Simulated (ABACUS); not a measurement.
## Geometry relaxation of Bi (part 1 of 2)

Bi (Im-3m, 1 atom in the cell), computed with Kohn-Sham DFT of a periodic cell, PBE, SG15 ONCV 1.2 PBE, no spin polarisation (ABACUS 3.10.1).

The structure derives from a Materials Project entry.

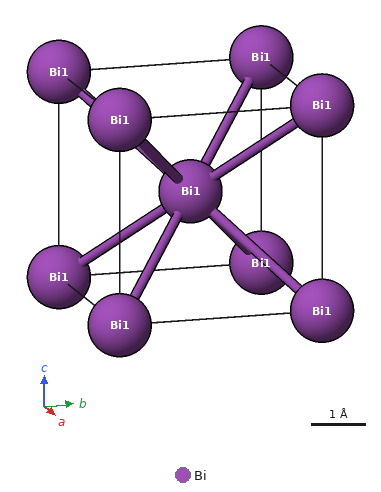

*The structure as given in the input (ball-and-stick view of the cell 2 times as large as that of the calculation, set on its symmetry axes, seen slightly off an axis; atoms are numbered from 1 in the order of the input).*

### Input
```python
"""ABACUS run from a structure file: ASE reads it, the script writes STRU, KPT and INPUT."""
import re
import subprocess
from ase.io import read
from ase.units import Bohr

atoms = read("Bi.xyz")
atoms = atoms[(-atoms.numbers).argsort(kind="stable")]  # ABACUS lists atoms element by element
pseudo = {'Bi': 'Bi_ONCV_PBE-1.2.upf'}
orbital = {'Bi': 'Bi_confined-atom_8au_1s1p1d.orb'}
magmoms = None
kmesh = [8, 8, 8]
params = {
    'suffix': 'Bi',
    'calculation': 'cell-relax',
    'basis_type': 'lcao',
    'pseudo_dir': './',
    'orbital_dir': './',
    'symmetry': 1,
    'dft_functional': 'pbe',
    'ecutwfc': 100,
    'pseudo_rcut': 10,
    'nspin': 1,
    'nbands': 9,
    'ks_solver': 'genelpa',
    'smearing_method': 'fd',
    'smearing_sigma': 0.00367493,
    'scf_thr': 1e-07,
    'scf_nmax': 100,
    'mixing_type': 'broyden',
    'mixing_beta': 0.7,
    'cal_force': 1,
    'cal_stress': 1,
    'out_mul': 1,
    'relax_nmax': 60,
    'force_thr_ev': 0.02,
    'relax_method': 'cg',
    'out_stru': 1,
    'stress_thr': 0.5,
}

symbols = atoms.get_chemical_symbols()
elements = list(dict.fromkeys(symbols))
lines = ["ATOMIC_SPECIES"] + [f"{e} {atoms.get_masses()[symbols.index(e)]:.4f} {pseudo[e]}" for e in elements]
if orbital:
    lines += ["", "NUMERICAL_ORBITAL"] + [orbital[e] for e in elements]
lines += ["", "LATTICE_CONSTANT", f"{1 / Bohr:.10f}", "", "LATTICE_VECTORS"]
lines += [" ".join(f"{x:.10f}" for x in v) for v in atoms.cell]
lines += ["", "ATOMIC_POSITIONS", "Direct"]
for e in elements:
    lines += ["", e, "0.0", str(symbols.count(e))]
    for i, p in enumerate(atoms.get_scaled_positions(wrap=False)):
        if symbols[i] == e:
            mag = "" if magmoms is None else " mag " + " ".join(str(x) for x in (magmoms[i] if isinstance(magmoms[i], list) else [magmoms[i]]))
            lines.append(" ".join(f"{x:.10f}" for x in p) + " 1 1 1" + mag)
open("STRU", "w").write("\n".join(lines) + "\n")
open("KPT", "w").write("K_POINTS\n0\nGamma\n%d %d %d 0 0 0\n" % tuple(kmesh))
open("INPUT", "w").write("INPUT_PARAMETERS\n" + "".join(f"{k:<20s}{v}\n" for k, v in params.items()))

done = subprocess.run(['mpirun', '-np', '4', 'abacus'])
if done.returncode:
    raise SystemExit(done.returncode)
log = open("OUT.Bi/running_cell-relax.log").read()
print("final energy (eV):", re.findall(r"FINAL_ETOT_IS (\S+)", log))
```

### File Bi.xyz
```
1
Lattice="-1.9814305318 1.9814305318 1.9814305318 1.9814305318 -1.9814305318 1.9814305318 1.9814305318 1.9814305318 -1.9814305318" Properties=species:S:1:pos:R:3 pbc="T T T"
Bi     0.0000000000      0.0000000000      0.0000000000
```

### File INPUT
```
INPUT_PARAMETERS
suffix              Bi
calculation         cell-relax
basis_type          lcao
pseudo_dir          ./
orbital_dir         ./
symmetry            1
dft_functional      pbe
ecutwfc             100
pseudo_rcut         10
nspin               1
nbands              9
ks_solver           genelpa
smearing_method     fd
smearing_sigma      0.00367493
scf_thr             1e-07
scf_nmax            100
mixing_type         broyden
mixing_beta         0.7
cal_force           1
cal_stress          1
out_mul             1
relax_nmax          60
force_thr_ev        0.02
relax_method        cg
out_stru            1
stress_thr          0.5
```

### File STRU
```
ATOMIC_SPECIES
Bi 208.9804 Bi_ONCV_PBE-1.2.upf

NUMERICAL_ORBITAL
Bi_confined-atom_8au_1s1p1d.orb

LATTICE_CONSTANT
1.8897261258

LATTICE_VECTORS
-1.9814305318 1.9814305318 1.9814305318
1.9814305318 -1.9814305318 1.9814305318
1.9814305318 1.9814305318 -1.9814305318

ATOMIC_POSITIONS
Direct

Bi
0.0
1
-0.0000000000 0.0000000000 0.0000000000 1 1 1
```

### File KPT
```
K_POINTS
0
Gamma
8 8 8 0 0 0
```

Run on 4 threads of Intel Xeon (Granite Rapids), 16 GiB of memory available, shared host.

Launch command:
```bash
OMP_NUM_THREADS=1 python run_abacus.py > log
```

### The program's output
```
ABACUS v3.10.1

               Atomic-orbital Based Ab-initio Computation at UStc

 ------------------------------------------------------------------------------------

 READING GENERAL INFORMATION
                           global_out_dir = OUT.Bi/
                           global_in_card = INPUT
                               pseudo_dir = ./
                              orbital_dir = ./
                                    DSIZE = 4
                                    GSIZE = 1

 READING UNITCELL INFORMATION
                                    ntype = 1
                  lattice constant (Bohr) = 1.88973
              lattice constant (Angstrom) = 1

 READING ATOM TYPE 1
                               atom label = Bi
                      L=0, number of zeta = 1
                      L=1, number of zeta = 1
                      L=2, number of zeta = 1
             number of atom for this type = 1

                        TOTAL ATOM NUMBER = 1
DIRECT COORDINATES
    atom                   x                   y                   z     mag                  vx                  vy                  vz
taud_Bi1            0.0000000000        0.0000000000        0.0000000000  0.0000        0.0000000000        0.0000000000        0.0000000000

                          Volume (Bohr^3) = 209.987
                             Volume (A^3) = 31.1169

 Lattice vectors: (Cartesian coordinate: in unit of a_0)
             -1.98143            +1.98143            +1.98143
             +1.98143            -1.98143            +1.98143
             +1.98143            +1.98143            -1.98143
 Reciprocal vectors: (Cartesian coordinate: in unit of 2 pi/a_0)
                   +0           +0.252343           +0.252343
            +0.252343                  +0           +0.252343
            +0.252343           +0.252343                  +0
 The esolver type has been set to : ksdft_lcao

                PAO radial cut off (Bohr) = 10

 Read in pseudopotential file is Bi_ONCV_PBE-1.2.upf
                     pseudopotential type = NC
          exchange-correlation functional = PBE
                 nonlocal core correction = 0
                        valence electrons = 15
                                     lmax = 3
                           number of zeta = 0
                     number of projectors = 8
                           L of projector = 0
                           L of projector = 0
                           L of projector = 1
                           L of projector = 1
                           L of projector = 2
                           L of projector = 2
                           L of projector = 3
                           L of projector = 3
     initial pseudo atomic orbital number = 0

 SETUP THE ELECTRONS NUMBER
            electron number of element Bi = 15
      total electron number of element Bi = 15
            AUTOSET number of electrons:  = 15
                           occupied bands = 8
                                   NLOCAL = 9
                                   NBANDS = 9
                                   NBANDS = 9
                                   NLOCAL = 9

%%%%%%%%%%%%%%%%%%%%%%%%%%%%%%%%%%%%%%%%%%%%%%%%%%%%%%%%%%%%%%%%%%%%%%%%%%%%%%%%%%%%%%%%%%%%%%%%%%%%%%%%%%
 Warning: the number of valence electrons in pseudopotential > 5 for Bi: [Xe] 4f14 5d10 6s2 6p3
 Pseudopotentials with additional electrons can yield (more) accurate outcomes, but may be less efficient.
 If you're confident that your chosen pseudopotential is appropriate, you can safely ignore this warning.
%%%%%%%%%%%%%%%%%%%%%%%%%%%%%%%%%%%%%%%%%%%%%%%%%%%%%%%%%%%%%%%%%%%%%%%%%%%%%%%%%%%%%%%%%%%%%%%%%%%%%%%%%%

 SETUP THE PLANE WAVE BASIS
 energy cutoff for charge/potential (unit:Ry) = 400
            fft grid for charge/potential = [ 45, 45, 45 ]
                        fft grid division = [ 3, 3, 3 ]
        big fft grid for charge/potential = [ 15, 15, 15 ]
                                     nbxx = 900
                                     nrxx = 24300

 SETUP PLANE WAVES FOR CHARGE/POTENTIAL
                    number of plane waves = 28483
                         number of sticks = 1259

 PARALLEL PW FOR CHARGE/POTENTIAL
     PROC   COLUMNS(POT)             PW
        1            315           7122
        2            314           7119
        3            315           7121
        4            315           7121
 --------------- sum -------------------
        4           1259          28483
                            number of |g| = 258
                                  max |g| = 36.1685
                                  min |g| = 0.127354

----------- Double Check Mixing Parameters Begin ------------
mixing_type: broyden
mixing_beta: 0.7
mixing_gg0: 1
mixing_gg0_min: 0.1
mixing_ndim: 8
----------- Double Check Mixing Parameters End ------------

 LATTICE VECTORS: (CARTESIAN COORDINATE: IN UNIT OF A0)
             -1.98143            +1.98143            +1.98143
             +1.98143            -1.98143            +1.98143
             +1.98143            +1.98143            -1.98143
                       right hand lattice = 1
                                   NORM_A = 3.43194
                                   NORM_B = 3.43194
                                   NORM_C = 3.43194
                           ALPHA (DEGREE) = 109.471
                           BETA  (DEGREE) = 109.471
                           GAMMA (DEGREE) = 109.471

 The lattice vectors have been changed (STRU_SIMPLE.cif)

(for optimal symmetric configuration:)
                             BRAVAIS TYPE = 2
                     BRAVAIS LATTICE NAME = 02. Cubic I (body-centered)
                                    ibrav = 2
                                    IBRAV = 2
                                  BRAVAIS = BODY CENTERED CUBIC
                       LATTICE CONSTANT A = 3.96286
Original cell was already a primitive cell.
                        ROTATION MATRICES = 48
              PURE POINT GROUP OPERATIONS = 48
                   SPACE GROUP OPERATIONS = 48
                              POINT GROUP = O_h
               POINT GROUP IN SPACE GROUP = O_h

 SETUP K-POINTS
                                    nspin = 1
                   Input type of k points = Monkhorst-Pack(Gamma)
                                   nkstot = 512
                       right hand lattice = 1
(for reciprocal lattice: )
                             BRAVAIS TYPE = 3
                     BRAVAIS LATTICE NAME = 03. Cubic F (face-centered)
                                    ibrav = 3
                       right hand lattice = 1
(for k-lattice: )
                             BRAVAIS TYPE = 3
                     BRAVAIS LATTICE NAME = 03. Cubic F (face-centered)
                                    ibrav = 3
                       right hand lattice = 1
                        ROTATION MATRICES = 48
                               nkstot_ibz = 29
K-POINTS REDUCTION ACCORDING TO SYMMETRY
     IBZ    DIRECT_X    DIRECT_Y    DIRECT_Z  WEIGHT  ibz2bz
       1  0.00000000  0.00000000  0.00000000  0.0020       0
       2 -0.12500000  0.12500000  0.00000000  0.0234       1
       3 -0.25000000  0.25000000  0.00000000  0.0234       2
       4 -0.37500000  0.37500000  0.00000000  0.0234       3
       5  0.50000000  0.50000000  0.00000000  0.0117       4
       6 -0.25000000  0.12500000  0.12500000  0.0469       9
       7 -0.12500000  0.37500000 -0.25000000  0.0938      10
       8  0.50000000  0.37500000  0.12500000  0.0938      11
       9  0.50000000  0.25000000  0.25000000  0.0469      18
      10  0.37500000  0.37500000  0.25000000  0.0469      19
      11 -0.12500000  0.37500000 -0.12500000  0.0156      73
      12  0.50000000  0.25000000  0.12500000  0.0469      74
      13  0.37500000  0.37500000  0.12500000  0.0234      75
      14 -0.12500000  0.12500000  0.12500000  0.0117      79
      15  0.37500000  0.25000000  0.25000000  0.0469      82
      16 -0.25000000  0.12500000  0.25000000  0.0469      86
      17 -0.37500000  0.37500000  0.12500000  0.0469      93
      18 -0.37500000  0.25000000  0.25000000  0.0469      94
      19  0.50000000  0.50000000  0.12500000  0.0234     100
      20  0.50000000  0.37500000  0.25000000  0.0938     101
      21  0.37500000  0.37500000  0.37500000  0.0156     109
      22  0.25000000  0.25000000  0.25000000  0.0039     146
      23  0.25000000  0.25000000 -0.25000000  0.0117     150
      24 -0.37500000  0.37500000  0.25000000  0.0469     157
      25  0.50000000  0.50000000  0.25000000  0.0234     164
      26  0.50000000  0.37500000  0.37500000  0.0469     165
      27 -0.37500000  0.37500000  0.37500000  0.0117     221
      28  0.50000000  0.50000000  0.37500000  0.0234     228
      29  0.50000000  0.50000000  0.50000000  0.0020     292

                               nkstot now = 29
[... K-POINTS DIRECT COORDINATES: 29 rows ...]

           k-point number in this process = 29
       minimum distributed K point number = 29
[... stars of the k points ...]

[... K-POINTS CARTESIAN COORDINATES: 29 rows ...]

[... K-POINTS DIRECT COORDINATES: 29 rows ...]

 SETUP PLANE WAVES FOR WAVE FUNCTIONS
     energy cutoff for wavefunc (unit:Ry) = 100
              fft grid for wave functions = [ 45, 45, 45 ]
                    number of plane waves = 5425
                         number of sticks = 411

 PARALLEL PW FOR WAVE FUNCTIONS
     PROC   COLUMNS(POT)             PW
        1            102           1354
        2            103           1357
        3            103           1357
        4            103           1357
 --------------- sum -------------------
        4            411           5425

 SET NONLOCAL PSEUDOPOTENTIAL PROJECTORS
 max number of nonlocal projetors among all species is 8

 -------------------------------------------
 STEP OF RELAXATION : 1
 -------------------------------------------

 SETUP SEARCHING RADIUS FOR PROGRAM TO SEARCH ADJACENT ATOMS
                  longest orb rcut (Bohr) = 8
   longest nonlocal projector rcut (Bohr) = 3.76
                     search radius (Bohr) = 23.5
              searching radius is (Bohr)) = 23.5
         searching radius unit is (Bohr)) = 1.89
                         PeriodicBoundary = 1
                        Radius(unit:lat0) = 12.4
                                   glayer = [ 6, 6, 6 ]
                             glayer_minus = [ 5, 5, 5 ]

Find the coordinate range of the input atom(unit:lat0).
                                  min_tau = [ -29.7, -29.7, -29.7 ]
                                  max_tau = [ 29.7, 29.7, 29.7 ]
                                BoxNumber = [ 11, 11, 11 ]

 SETUP EXTENDED REAL SPACE GRID FOR GRID INTEGRATION
                          real space grid = [ 45, 45, 45 ]
                 big cell numbers in grid = [ 15, 15, 15 ]
             meshcell numbers in big cell = [ 3, 3, 3 ]
                        extended fft grid = [ 23, 23, 23 ]
                dimension of extened grid = [ 62, 62, 62 ]
                            UnitCellTotal = 125
              Atom number in sub-FFT-grid = 1
    Local orbitals number in sub-FFT-grid = 9
                                ParaV.nnr = 3725
                                 init_chg = atomic

 LCAO ALGORITHM --------------- ION=   1  ELEC=   1--------------------------------

 Density error is 0.00508599952122
----------------------------------------------------------
     Energy           Rydberg                 eV
----------------------------------------------------------
 E_KohnSham     -135.8713609989      -1848.6247046000
 E_Harris       -135.9554968221      -1849.7694312019
 E_Fermi        0.9534239875         12.9719988392
----------------------------------------------------------

 LCAO ALGORITHM --------------- ION=   1  ELEC=   2--------------------------------

 Density error is 0.00185918271511
----------------------------------------------------------
     Energy           Rydberg                 eV
----------------------------------------------------------
 E_KohnSham     -135.8713591157      -1848.6246789781
 E_Harris       -135.9047099392      -1849.0784402103
 E_Fermi        0.9524388152         12.9585948831
----------------------------------------------------------

 LCAO ALGORITHM --------------- ION=   1  ELEC=   3--------------------------------

 Density error is 6.51548542026e-05
```
